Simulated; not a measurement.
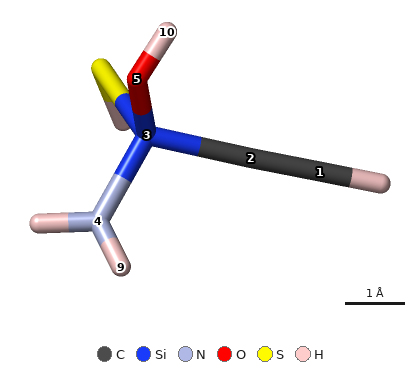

*The input geometry (stick view, seen on its broad side; atoms are numbered from 1 in the order of the input).*

# Single-point calculation, with input and output: C$_{2}$H$_{5}$NOSSi

C$_{2}$H$_{5}$NOSSi, computed with RKS B97M-V/def2-TZVPD.

The geometry comes from this level: PBE0-D4/def2-TZVP.

## Input
```yaml
crystal:
  periodic: [false, false, false]
  atoms:
    - {symbol: C, position_ang: [2.500297, 0.086531, -0.566589]}
    - {symbol: C, position_ang: [1.325064, 0.127891, -0.297690]}
    - {symbol: Si, position_ang: [-0.460274, 0.221664, 0.076242]}
    - {symbol: N, position_ang: [-0.800745, -0.990571, 1.203841]}
    - {symbol: O, position_ang: [-0.829786, 1.722115, 0.621982]}
    - {symbol: S, position_ang: [-1.637625, -0.059495, -1.676210]}
    - {symbol: H, position_ang: [3.538720, 0.046744, -0.804630]}
    - {symbol: H, position_ang: [-1.749730, -1.260300, 1.402112]}
    - {symbol: H, position_ang: [-0.174601, -1.181116, 1.968821]}
    - {symbol: H, position_ang: [-0.576518, 2.467626, 0.074402]}
    - {symbol: H, position_ang: [-1.069402, -1.238092, -1.981681]}
basis:
  gaussian: {orbitals: def2-TZVPD}
hamiltonian: {xc: {name: B97M-V}}
```

Hardware: 4 threads of Arm Neoverse V1, 23 GiB of memory available, shared host.

Run as:
```bash
dft run in.yaml --threads 4 --pin off --events-out ev --progress --plain --max-ram 10444MiB
```

## What the program printed
```
Functional definition: B97M-V
  name "B97M-V"
  cite "Mardirossian & Head-Gordon, J. Chem. Phys. 142, 074111 (2015) doi:10.1063/1.4907719"
  cite "Becke, J. Chem. Phys. 107, 8554 (1997) doi:10.1063/1.475007"
  cite "Vydrov & Van Voorhis, J. Chem. Phys. 133, 244103 (2010) doi:10.1063/1.3521275"
  # Of w^i u^j: cxij and so on, Table III.
  parameter cx00 = 1.000
  parameter cx01 = 1.308
  parameter cx02 = 1.901
  parameter cx10 = 0.416
  parameter cx11 = 3.070
  parameter css00 = 1.000
  parameter css02 = -1.855
  parameter css10 = -5.668
  parameter css32 = -20.497
  parameter css42 = -20.364
  parameter cos00 = 1.000
  parameter cos01 = 1.573
  parameter cos03 = -6.298
  parameter cos10 = 2.535
  parameter cos32 = -6.427
  parameter b = 6.0
  parameter c = 0.01
  gx(w, u) = cx00 + cx01*u + cx02*u^2 + (cx10 + cx11*u)*w
  gss(w, u) = css00 + css02*u^2 + css10*w + (css32*w^3 + css42*w^4)*u^2
  gos(w, u) = cos00 + cos01*u + cos03*u^3 + cos10*w + cos32*w^3*u^2
  exchange = spin_sum(e_x_unif_s*gx(b97_w, b97_u_x))
  correlation = spin_sum(e_c_pw_mod_same_spin*gss(b97_w, b97_u_same))
      + integral(e_c_pw_mod_opposite_spin*gos(b97_w_opposite, b97_u_opposite)) + vv10(b, c)
1534 factors; their error is unknown
mean field evaluation 1: about -24389.0807 eV, gradient 9.0e1 eV
mean field evaluation 2: about -24358.5125 eV, gradient 1.4e2 eV
mean field evaluation 4: about -24403.9529 eV, gradient 1.9e1 eV
mean field evaluation 8: about -24404.7803 eV, gradient 1.4e-1 eV
mean field evaluation 16: about -24404.7672 eV, gradient 2.0e-3 eV
mean field -24404.76720927 eV, -896.8586527953 hartree, gradient 1.4e-5 eV, S^2 0.000000; 0 other end points of the search recorded, 0 dependent functions left out
reference -24404.76730313 eV, -896.8586562446 hartree; 31, 31 occupied and 254, 254 virtual orbitals, 1534 factors
Total energy: -24404.76730313 eV, -896.8586562446 hartree
```

## Summary

```csv
quantity,value
outcome,converged
total energy,−24404.7673 eV
SCF solution under orbital rotations,stable
wall time,17 s (CPU time 64 s)
peak memory,0.57 GiB
```
